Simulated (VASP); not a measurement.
# Band structure of CuTe

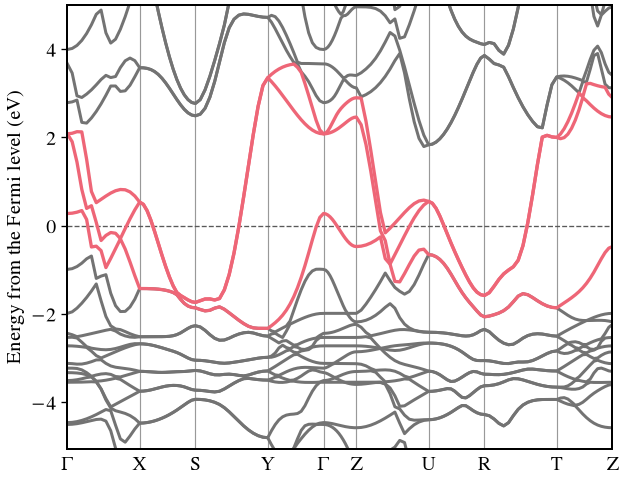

CuTe in the orthorhombic space group Pmmn; a = 3.112 Å, b = 4.037 Å and c = 6.862 Å. These bands were computed with r²SCAN in VASP (10 × 7 × 5 k-points). Zero is the Fermi level.

There is no gap: three bands pass through the Fermi level on the path. The lowest of them runs from −2.33 eV at Y to 0.34 eV between Γ and X (about 20 % of the way from Γ). Another, higher up, runs from −1.74 eV at S to 3.35 eV at Y. Spin–orbit coupling is left out; with Te in the crystal it would split and shift some of these bands, gaps included.

Measured cost: 4.2 min on 4 MPI ranks of Intel Xeon Platinum 8375C at 2.90GHz (Ice Lake), shared host (VASP, SCF and bands, r2SCAN, CuTe, 4 atoms, k-mesh 10×7×5, cutoff 400 eV).
